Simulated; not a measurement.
# Formation energy and levels of the antisite B_P in BP (F-43m)

Wanted: the transition levels of a antisite in BP (F-43m), from a cell of 54 host atoms with 1 P taken out and 1 B put in.

Method: place-levels on r2SCAN runs: charge-transition levels and formation energies with image-charge correction and potential alignment at the atomic sites.

## Step 1: Set-up

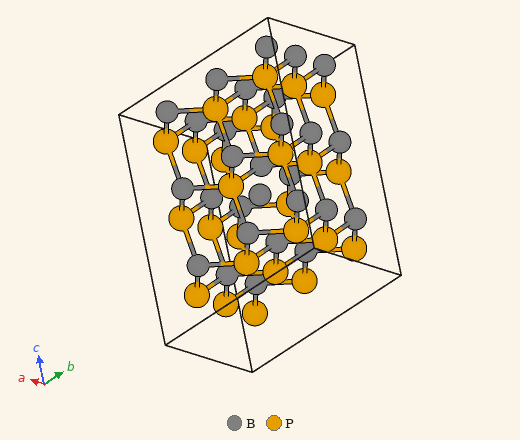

Start, viewed slightly off an axis; boron grey, phosphorus orange.

The cell holds 54 atoms: 28 B and 26 P. Its edges and angles: a = 9.623 Å, b = 9.623 Å, c = 9.623 Å, α = 60.0°, β = 60.0°, γ = 60.0°. It derives from BP (space group F-43m). Nearest the centre at fractional (0.250, 0.583, 0.583): B10 at 0.00 Å, B35 at 1.96 Å, B29 at 1.96 Å, B17 at 1.96 Å, B33 at 1.96 Å, P16 at 3.21 Å, P6 at 3.21 Å, P22 at 3.21 Å.

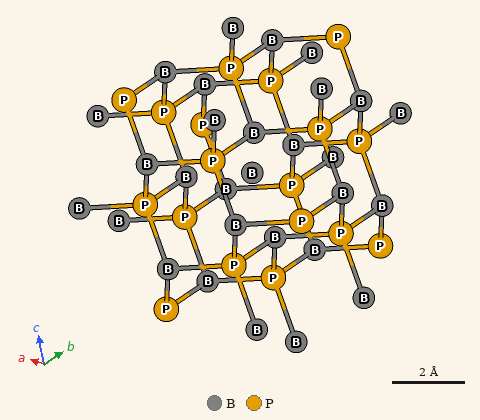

The atoms within 5 Å of the centre.

As a file:

```xyz
54
Lattice="0.0000 6.8048 6.8048 6.8048 0.0000 6.8048 6.8048 6.8048 0.0000" Properties=species:S:1:pos:R:3 pbc="T T T"
B     0.0000    0.0000    0.0000
P     3.4024    3.4024    3.4024
B     2.2683    2.2683    0.0000
P     5.6707    5.6707    3.4024
B     4.5365    4.5365    0.0000
P     7.9389    7.9389    3.4024
B     2.2683    0.0000    2.2683
P     5.6707    3.4024    5.6707
B     4.5365    2.2683    2.2683
B     7.9389    5.6707    5.6707
B     6.8048    4.5365    2.2683
P    10.2072    7.9389    5.6707
B     4.5365    0.0000    4.5365
P     7.9389    3.4024    7.9389
B     6.8048    2.2683    4.5365
P    10.2072    5.6707    7.9389
B     9.0731    4.5365    4.5365
P    12.4755    7.9389    7.9389
B     0.0000    2.2683    2.2683
P     3.4024    5.6707    5.6707
B     2.2683    4.5365    2.2683
P     5.6707    7.9389    5.6707
B     4.5365    6.8048    2.2683
P     7.9389   10.2072    5.6707
B     2.2683    2.2683    4.5365
P     5.6707    5.6707    7.9389
B     4.5365    4.5365    4.5365
P     7.9389    7.9389    7.9389
B     6.8048    6.8048    4.5365
P    10.2072   10.2072    7.9389
B     4.5365    2.2683    6.8048
P     7.9389    5.6707   10.2072
B     6.8048    4.5365    6.8048
P    10.2072    7.9389   10.2072
B     9.0731    6.8048    6.8048
P    12.4755   10.2072   10.2072
B     0.0000    4.5365    4.5365
P     3.4024    7.9389    7.9389
B     2.2683    6.8048    4.5365
P     5.6707   10.2072    7.9389
B     4.5365    9.0731    4.5365
P     7.9389   12.4755    7.9389
B     2.2683    4.5365    6.8048
P     5.6707    7.9389   10.2072
B     4.5365    6.8048    6.8048
P     7.9389   10.2072   10.2072
B     6.8048    9.0731    6.8048
P    10.2072   12.4755   10.2072
B     4.5365    4.5365    9.0731
P     7.9389    7.9389   12.4755
B     6.8048    6.8048    9.0731
P    10.2072   10.2072   12.4755
B     9.0731    9.0731    9.0731
P    12.4755   12.4755   12.4755
```

Screening for the image-charge correction: ε∞ = 9.31, ε0 = 9.42, computed on the host (DFPT, PBEsol, on the r2SCAN cell), and a cell off the functional's own equilibrium shifts the ionic part.

The cell's shortest repeat is 9.6 Å.

## Step 2: Charge states

Levels follow from differences of total energies between charge states, each relaxed by itself.

Each atom starts 0.05 Å or so off its site in a random direction: a symmetric start keeps its symmetry, and would miss off-centre moves and Jahn–Teller distortions. Forces are taken on a 2×2×2 shifted mesh. The cell holds 2 electrons more than the neutral one, with a uniform background that keeps it neutral on the whole.

The sampling was tested on the host first: at the k-points planned (1x1x1 shifted 0.25 0.25 0.25) its energy lies 0.152 eV an atom from the dense-mesh value, so the final energies take a denser sampling.

One of the inputs; charge, spin and start change from state to state.

qm2.relax/input.yaml

```yaml
crystal:
  lattice:
    - [0.0, 2.26826757, 2.26826757]
    - [2.26826757, 0.0, 2.26826757]
    - [2.26826757, 2.26826757, 0.0]
  atoms:
    - { symbol: B, position: [0.0, 0.0, 0.0] }
    - { symbol: P, position: [0.75, 0.75, 0.75] }
  supercell: [3, 3, 3]
  defects: [{ substitution: { at: 9, symbol: B } }]
total_charge: -2
basis:
  ecutwfc: 500
  xc_grid: 2
hamiltonian:
  xc: r2scan
kpoints:
  mp_grid: { grid: [2, 2, 2], shift: [0.5, 0.5, 0.5] }
scf:
  occupations: { method: fixed }
  max_iter: 60
output:
  forces: true
  charged_corrections: { epsilon: 9.31, static_epsilon: 9.42 }
relax:
  f_tol: 0.02
  max_steps: 80
  random_displacement: { amplitude: 0.05, seed: 2599 }
checkpoint:
  write: "../qm2.relax.run"
  compress: false
  write_wavefunctions: true
  write_every: 100000
```

Run with:

```bash
dft run input.yaml --threads 4 --pin off --max-ram 7536MiB --backend cpu --events-out ev --progress --plain --runs-dir out
```

The run of this state that the levels use, under r2SCAN:

qm2.point/input.yaml

```yaml
crystal:
  checkpoint: "../qm2.relax.run"
  host: checkpoint
total_charge: -2
basis:
  ecutwfc: 500
  xc_grid: 2
hamiltonian:
  xc: r2scan
kpoints:
  mp_grid: { grid: [2, 2, 2], shift: [0.5, 0.5, 0.5] }
scf:
  occupations: { method: fixed }
  max_iter: 60
output:
  forces: true
  eigenvalues: true
  charged_corrections:
    epsilon: 9.31
    static_epsilon: 9.42
    defect_position: [0.25, 0.583333, 0.583333]
  eigenstates: { localisation: true }
  populations: true
checkpoint:
  read: "../qm2.relax.run"
  write: "../qm2.point.run"
  compress: false
  write_wavefunctions: false
  write_every: 100000
```

Relaxations under r2SCAN at a 2×2×2 shifted mesh; times on 4 threads of Arm Neoverse V1, shared host:

```
charge  moment (μB)  occupations    outcome  steps  largest displacement against the far atoms (Å)     time
    −2            0        fixed  converged      6                                            0.15  2.7 min
    −1            1        fixed  converged     11                                            0.14   13 min
     0            0        fixed  converged     10                                            0.16  3.9 min
    +1            1        fixed    timeout     17                                               -   16 min
    +2            0        fixed  converged      7                                            0.12    3 min
     0            2        fixed  converged      5                                            0.12  6.5 min
    +2            2        fixed  converged     12                                            0.32   13 min
```

Single points under r2SCAN at a 2×2×2 shifted mesh; times on 4 threads of Arm Neoverse V1, shared host:

```
charge  moment (μB)  occupations    outcome  time
    −2            0        fixed  converged  28 s
    −1            1        fixed  converged  62 s
     0            0        fixed  converged  30 s
    +2            0        fixed  converged  27 s
     0            2        fixed  converged  70 s
    +2            2        fixed  converged  72 s
```

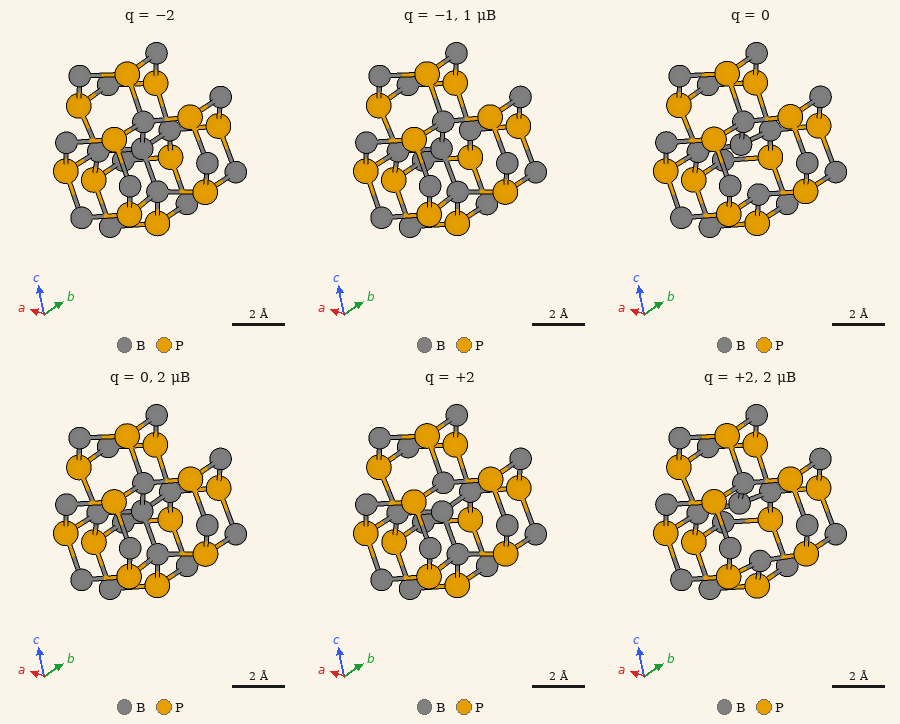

The structures near the centre after relaxation with r2SCAN, by charge.

Distances (Å) from B10 to the nearest atoms after relaxation with r2SCAN:

```
charge  moment (μB)      1.      2.      3.      4.      5.      6.
    −2            0  B 1.82  B 1.82  B 1.82  B 1.82  P 3.17  P 3.17
    −1            1  B 1.77  B 1.83  B 1.83  B 1.91  P 3.12  P 3.14
     0            0  B 1.74  B 1.82  B 1.82  B 2.10  P 3.04  P 3.06
     0            2  B 1.84  B 1.84  B 1.84  B 1.88  P 3.16  P 3.16
    +2            0  B 1.83  B 1.83  B 1.83  B 1.95  P 3.13  P 3.13
    +2            2  B 1.77  B 1.77  B 1.77  B 2.44  P 2.93  P 2.93
```

## Step 3: Placing the levels, r2SCAN

A charged cell interacts with its images and the background, and its potential has another zero than the host's. place-levels removes the first by a point-charge model, screened by the static dielectric constant since the ions have relaxed around the charge, and the second by comparing potentials at atoms far from the defect.

The host is a run of the defect-free crystal in the same cutoffs, grids and k-points, so that basis and sampling errors cancel in part in the differences. The host is run in a cell of 2 atoms on a matching mesh. Its band edges are searched through the zone by a band path, so the gap is smaller than, or equal to, that on the mesh. Chemical potentials are energies per atom of P (black phosphorus) and B (alpha-rhombohedral (B12)), run with the same functional and cutoff.

levels.point.yaml

```yaml
host:
  run: host.point.run
states: [qm2.point.run, qm1_M1.point.run, q0.point.run, qp2.point.run, q0_M2.point.run, qp2_M2.point.run]
geometry_from:
  qm2.point.run: qm2.relax.run
  qm1_M1.point.run: qm1_M1.relax.run
  q0.point.run: q0.relax.run
  qp2.point.run: qp2.relax.run
  q0_M2.point.run: q0_M2.relax.run
  qp2_M2.point.run: qp2_M2.relax.run
  host.point.run: host.relax.run
chemical_potentials:
  P:
    energy: -759.163824
    dataset: <sha256 of the dataset>
  B:
    energy: -156.553983
    dataset: "<sha256 of the dataset>"
epsilon: 9.31
static_epsilon: 9.42
vertical:
  - { from: qm1_M1.point.run, to: qm1_M1.point_neutral.run }
  - { from: qp2_M2.point.run, to: qp2_M2.point_neutral.run }
```

Run with:

```bash
dft place-levels levels.point.yaml -- --threads 4 --pin off --max-ram 7536MiB
```

Numbers of over 12 decimals in the logs are rounded to 6 here.

The program printed:

```text
[... repeated set-up lines and file paths are left out, and long positions are rounded to six places ...]
(+2/0) 0.096 eV beneath the valence edge (-0.583 eV without the band-filling correction), in the valence band
(0/-1) 0.210 eV above the valence edge, 1.198 eV under the conduction edge
(-1/-2) 0.699 eV above the valence edge, 0.710 eV under the conduction edge
formation energy of charge +2: +3.769 eV with the Fermi level at the valence edge
formation energy of charge 0: +3.576 eV with the Fermi level at the valence edge
formation energy of charge -1: +3.787 eV with the Fermi level at the valence edge
formation energy of charge -2: +4.486 eV with the Fermi level at the valence edge
vertical -1 to 0: no energy, since no alignment is typed
  the change from vertical[0].from (qm1_M1.point.run) to vertical[0].to (qm1_M1.point_neutral.run): by its potential at epsilon 9.31 it stands at 0.279 0.611 0.610, with an rms radius of about 3.8 Å (2.3 2.1 2.1 Å across the planes of the cell's vectors); [...]
vertical +2 to 0: no energy, since no alignment is typed
  the change from vertical[1].from (qp2_M2.point.run) to vertical[1].to (qp2_M2.point_neutral.run): by its potential at epsilon 9.31 it stands at 0.975 0.308 0.658, with an rms radius of about 4.9 Å (3.2 3.2 1.9 Å across the planes of the cell's vectors); [...]
  edges by r2scan, gap 1.408 eV; the host is sampled to repeats of 19.25 Å
  the defect's cells are sampled to repeats of 19.25 Å, like sampling
  charge +2: -24161.7090 eV with its correction of -0.065 eV, at epsilon 9.42, aligned at sites: -0.5474 eV, mean over 19 atomic sites at or beyond 4.81 Å from the defect at [0.2500, 0.5833, 0.5833], with +0.000000 for the charge's moments and without [...]
  charge 0: +0.000 eV for its dipole among its images, +0.000 omitted
  charge -1: -24134.9148 eV with its correction of +0.485 eV, at epsilon 9.42, aligned at sites: -0.2276 eV, mean over 19 atomic sites at or beyond 4.81 Å from the defect at [0.2500, 0.5833, 0.5833], with +0.000000 for the charge's moments and without [...]
  charge -2: -24124.9667 eV with its correction of +1.336 eV, at epsilon 9.42, aligned at sites: -0.1530 eV, mean over 19 atomic sites at or beyond 4.81 Å from the defect at [0.2500, 0.5833, 0.5833], with +0.000000 for the charge's moments and without [...]
  charge +2: states[5] (qp2_M2.point.run) stands 0.345 eV higher, with a moment of 2.00 μB against 0.00
  charge 0: states[4] (q0_M2.point.run) stands 0.159 eV higher, with a moment of 2.00 μB against 0.00
  of states[3] (qp2.point.run): how wide its charge is, is not read beside other atoms or cores, and a band state would take no correction. [...]
  of states[2] (q0.point.run): band_overlap_at_count; of the run under geometry_from: band_overlap_at_count
  of states[1] (qm1_M1.point.run): it parts from the run at its places by a charge that spreads by about 2.3 Å along one vector (1.4 Å or more is wide), by its potential at epsilon 9.31, taken for that of held ions (one typed too small widens it), where the [...]
  of states[0] (qm2.point.run): how wide its charge is, is not read beside other atoms or cores, and a band state would take no correction. [...]
  of states[5] (qp2_M2.point.run): it parts from the run at its places by a charge that spreads by about 3.2 Å along one vector (1.4 Å or more is wide), by its potential at epsilon 9.31, taken for that of held ions (one typed too small widens it), where the [...]
  of states[4] (q0_M2.point.run): its alignment with the host at atomic sites is doubtful: the mean over the far sites moves by -0.0517 eV from their farther parts to their nearer, more than 0.05 eV. [...]
  of vertical[0].from (qm1_M1.point.run): band_overlap_at_count; stability_check_not_made; of the run under geometry_from: band_overlap_at_count; [...]
  of vertical[0].to (qm1_M1.point_neutral.run): band_overlap_at_count
  of vertical[1].from (qp2_M2.point.run): its moments are held at its close (magnetization.spin_locking), by a field of 0.147 eV a Bohr magneton, and its energy and levels are of the state that this holds: a run that lets them go can end lower; [...]
  of vertical[1].to (qp2_M2.point_neutral.run): band_overlap_at_count
```

Wall time 0.53 s (4 threads of Arm Neoverse V1, shared host).

Under r2SCAN the gap is 1.41 eV, (+2/0) -0.10 (outside the gap) (with band filling), (0/−1) 0.21, (−1/−2) 0.70 eV.

Levels between the charges placed, in eV above the valence top:

```
        gap (eV)  (+2/0)  (0/−1)  (−1/−2)
r2SCAN      1.41   -0.10    0.21     0.70
```

Corrections by state:

```
charge  moment (μB)  image terms and alignment (eV)  band filling (eV)  ε used  over the lowest of its charge, as the program ranks them, band filling apart (eV)
    +2          0.0                          -0.065             -0.973    9.42                                                                              0.000
     0          0.0                           0.000                  -       -                                                                              0.000
    −1          1.0                           0.485                  -    9.42                                                                              0.000
    −2          0.0                           1.336                  -    9.42                                                                              0.000
    +2          2.0                           0.010                  -    9.42                                                                              0.345
     0          2.0                           0.000                  -       -                                                                              0.159
```

The charged structures listed were also run neutral, and place-levels reads from each pair, by the potential or the spins, how wide the charge is by which they differ; that can be the carrier of either run.

```
charge  rms radius (Å)  spread where it is widest against the cell (Å)  wide from (Å)  reading
    −1             3.8                                            2.27           1.36     wide
```

The neutral runs of these pairs need not share the spin of the lowest neutral state, and very wide values only mean spread over the cell.

From the program's caveats on the states, each cut to its opening words:

- charge +2, −2: how wide its charge is, is not read beside other atoms or cores, and a band state would take no correction
- charge +2: a band-filling correction moves a carrier to the host's band edge, which changes its energy by -0.973 eV
- charge +2: its alignment with the host at atomic sites is doubtful: the mean over the far sites moves by -0.1104 eV from their farther parts to their nearer, more than [...]
- charge 0, −1 (1 μB), +2 (2 μB): filled levels lie above empty ones at the fixed electron count
- charge −1 (1 μB): it parts from the run at its places by a charge that spreads by about 2.3 Å along one vector (1.4 Å or more is wide), by its potential at epsilon 9.31, taken [...]
- charge −1 (1 μB), +2 (2 μB), 0 (2 μB): flagged: stability check not made
- charge −2: its alignment with the host at atomic sites is doubtful: the mean over the far sites moves by +0.1240 eV from their farther parts to their nearer, more than [...]
- charge +2 (2 μB): it parts from the run at its places by a charge that spreads by about 3.2 Å along one vector (1.4 Å or more is wide), by its potential at epsilon 9.31, taken [...]
- charge +2 (2 μB): its moments are held at its close (magnetization.spin_locking), by a field of 0.147 eV a Bohr magneton, and its energy and levels are of the state that this [...]
- charge 0 (2 μB): its alignment with the host at atomic sites is doubtful: the mean over the far sites moves by -0.0517 eV from their farther parts to their nearer, more than [...]

The host's formation energy from the elements is -0.485 eV per atom; it sets how far the chemical potentials can move.

Limit set by the element alone; other compounds of these elements are not counted. Chemical potentials from the elements' reference states: B 0.00 eV, P -0.97 eV. Formation energies (B-rich), with the Fermi level at the valence top and at the conduction bottom (gap 1.41 eV):

```
charge  at valence top (eV)  at conduction bottom (eV)  correction included (eV)
    +2                 2.80                       5.62                     -1.04
     0                 2.61                       2.61                      0.00
    −1                 2.82                       1.41                      0.49
    −2                 3.52                       0.70                      1.34
```

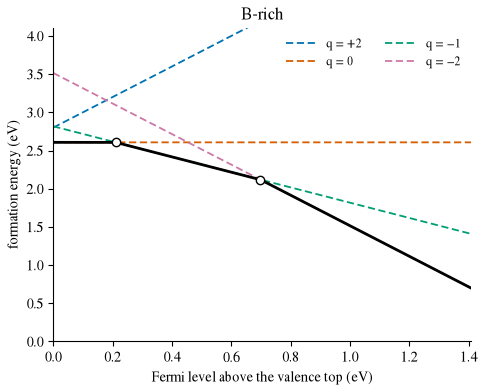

Formation energy against Fermi level; the thick line follows the lowest charge state and circles mark the transition levels.

Limit set by the element alone; other compounds of these elements are not counted. Chemical potentials from the elements' reference states: P 0.00 eV, B -0.97 eV. Formation energy by charge state (P-rich; gap 1.41 eV):

```
charge  at valence top (eV)  at conduction bottom (eV)  correction included (eV)
    +2                 4.74                       7.56                     -1.04
     0                 4.55                       4.55                      0.00
    −1                 4.76                       3.35                      0.49
    −2                 5.46                       2.64                      1.34
```

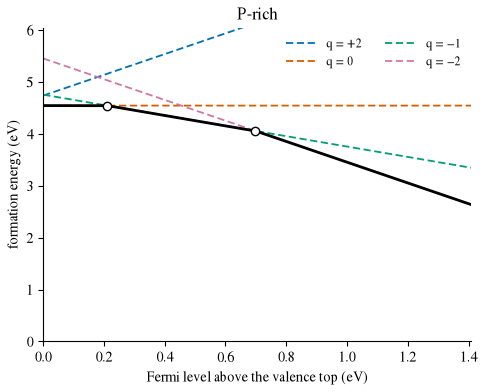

Formation energy against Fermi level; the thick line follows the lowest charge state and circles mark the transition levels.

Charge transition levels, in eV, zero at the valence-band top of the host:

```
     conduction bottom  valence top
B_P               1.41         0.00
```

```
       level  energy (eV)
B_P   (+2/0)        -0.10
B_P   (0/−1)         0.21
B_P  (−1/−2)         0.70
```

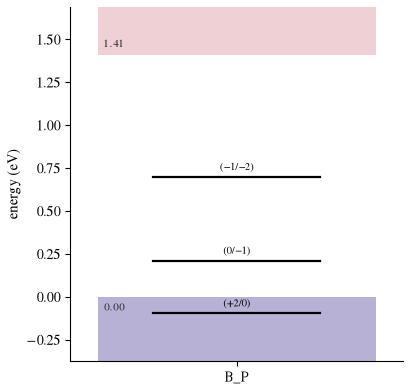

Charge transition levels. Shaded: valence and conduction bands.

(Part 1 of 2 ends here.)

[Logs are printed without paths, hosts, clocks, repeated set-up lines and the standing remarks that a program may print on its own settings, such as how far it seeks lower states.]

[Hosts, paths, dates, database ids (printed as entryN), source tags and the programs' standing remarks are cut or masked in the printed files.]

[Where a table of states has a column of steps, it counts the stored structures, which are thinned; the runs took as many ionic steps or more.]

[A defect's name tells the site on which it was built; relaxed atoms can leave that site.]

[For some hosts the program warned that the k-mesh of the response run may be too coarse for force constants and the static dielectric constant; such warnings are not shown here.]
